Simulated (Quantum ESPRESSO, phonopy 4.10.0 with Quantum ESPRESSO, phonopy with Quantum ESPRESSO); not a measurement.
Consider PmS, space group Fm-3m.

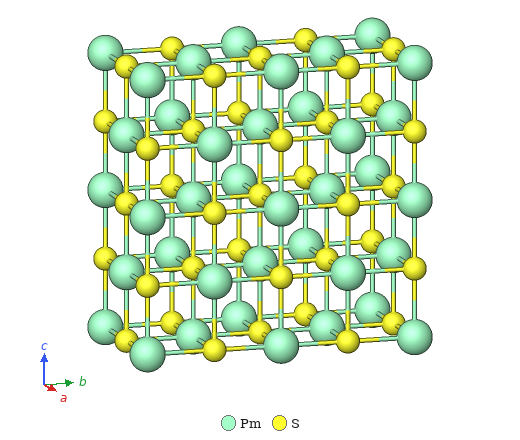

The structure (promethium light green, sulfur yellow). 1×2×2 conventional cells are drawn. Some periodic images of atoms are drawn too.

```cif
data_structure
_symmetry_space_group_name_H-M 'P 1'
_symmetry_Int_Tables_number 1
_cell_length_a 4.0277
_cell_length_b 4.0277
_cell_length_c 4.0277
_cell_angle_alpha 60.000
_cell_angle_beta 60.000
_cell_angle_gamma 60.000
_cell_volume 46.20
loop_
_atom_site_label
_atom_site_type_symbol
_atom_site_fract_x
_atom_site_fract_y
_atom_site_fract_z
_atom_site_occupancy
Pm1 Pm 0.00000 0.00000 0.00000 1
S2 S 0.50000 0.50000 0.50000 1
```

Level of theory: DFT PBE, scalar-relativistic, plane waves, PseudoDojo norm-conserving, 4f in core pseudopotentials, in phonopy 4.10.0 with Quantum ESPRESSO 7.5. Run with cutoff 44 Ry, 5×5×5 k-mesh, Marzari-Vanderbilt occupations, smearing width 0.02 Ry, 2×2×2 supercell, displacement 0.02 Å, n displaced cells 2. The files freeze the 4f shell of Pm into the core, so its moment is left out.

Phonopy on the run's constants, 17x17x17 mesh, Gaussian sigma 2.1 cm-1.

Q: Give the phonon density of states against wavenumber at this level of theory.

The top quarter of the spectrum is 94 % motion of S, the lightest element. The most distinct maxima of the phonon density of states (Pm) lie at 71, 86, 103 and 261 cm⁻¹, the highest at 103 cm⁻¹.

The phonon density of states has structure finer than the step of the table below, so its rows give means over 20 cm⁻¹, whole bins alone (the curve runs from -10 to 289 cm⁻¹). Peaks (cm⁻¹: height): Pm 70.9: 0.0522, 85.9: 0.0597, 102.8: 0.0765, 260.8: 0.016; S 260.8: 0.201.

Phonon density of states against wavenumber; means over each step; values in 1/cm⁻¹/cell:

```tsv
wavenumber (cm⁻¹)	Pm	S
0	5.5e-5	1.2e-5
20	0.00150	2.9e-4
40	0.00792	0.00118
60	0.0332	0.00291
80	0.0495	0.00366
100	0.0478	0.00113
120	8.8e-4	5.2e-6
140	0	0
160	0	0
180	0	0
200	0	0
220	0	0
240	1.5e-4	0.00718
260	0.00885	0.130
```

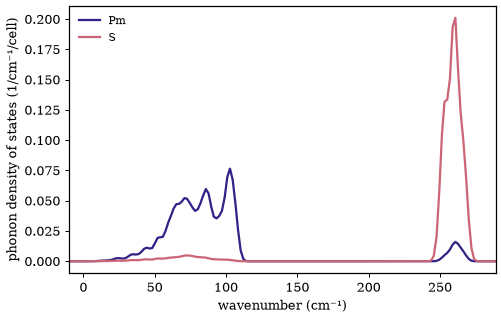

Phonon density of states against wavenumber.

[Host names and launcher messages were left out of these logs when they were recorded.]

[Logs are printed without paths, hosts, clocks, repeated set-up lines and the standing remarks that a program may print on its own settings, such as how far it seeks lower states.]

[Hosts, paths, dates, database ids (printed as entryN), source tags and the programs' standing remarks are cut or masked in the printed files.]
